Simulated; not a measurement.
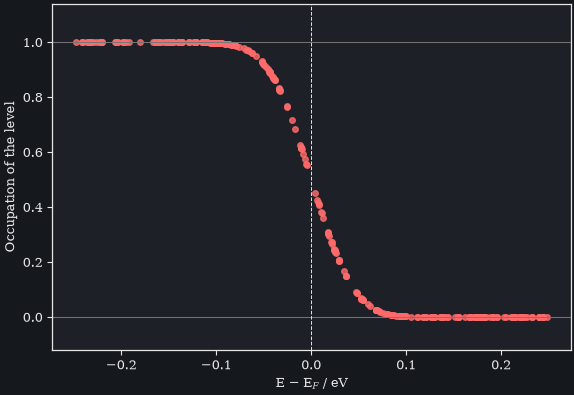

Occupations of the one-electron levels of the k mesh against their energy, from a run on Cr3As, space group Fm-3m, 8 atoms in the cell, with the program.

> Name the smearing function and its width.

Gaussian smearing with a width of 0.05 eV. The occupations stay between 0 and 1 and die off fast, as an error function; the slope at the Fermi level is 1/(√π × width).

The run behind this (8 atoms in its input) took 21 min (wall time) on one thread of Arm Neoverse V1. The host was shared with other jobs. The program was a development build.
